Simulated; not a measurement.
# MoP: vibrational heat capacity

MoP (space group P6̄m2, No. 187); a = 3.199 Å and c = 3.175 Å. The phonons behind the curve were computed with PBE+D3(BJ) by linear response on a 3 × 3 × 4 mesh of wavevectors (a plane-wave cutoff of 420 eV and 15 × 15 × 12 k-points), at the computed lattice constants.

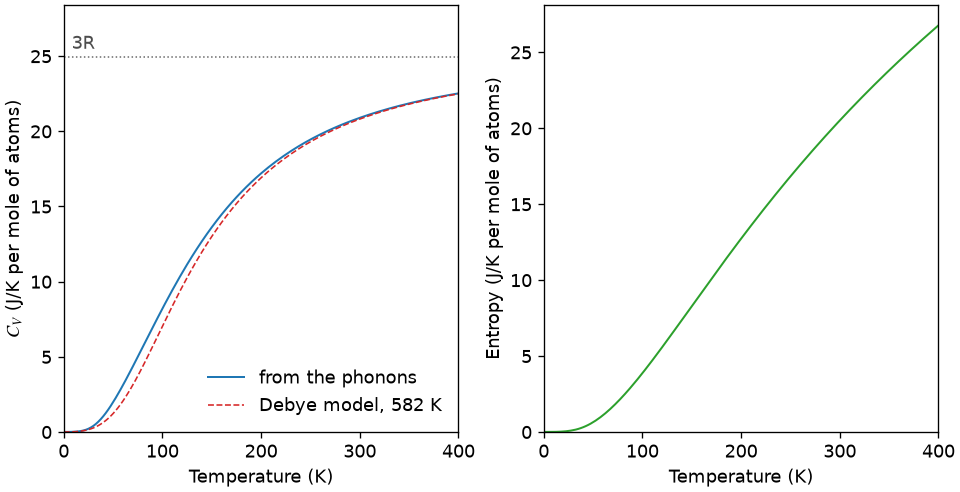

At 300 K the heat capacity is 20.9 J/K per mole of atoms, 84 % of the classical 3R = 24.9. Half of 3R is reached at 138 K and 90 % at 394 K. The highest phonon frequency is 456 cm⁻¹, which corresponds to 656 K: far below that temperature the stiffest modes are hardly excited. The dashed line is a Debye model with 582 K, taken from the second moment of the spectrum. It departs most near 80 K, where it is 1.3 J/K lower than the sum over the computed modes. The vibrational entropy at 300 K is 20.5 J/K per mole of atoms. All of this is harmonic, at constant volume.

Run time: 3.7 min on 4 threads of Arm Neoverse V2, shared host (DFPT phonons, PBE+D3(BJ), MoP, 2 atoms, k-mesh 15×15×12, cutoff 420 eV, q-mesh 3×3×4).
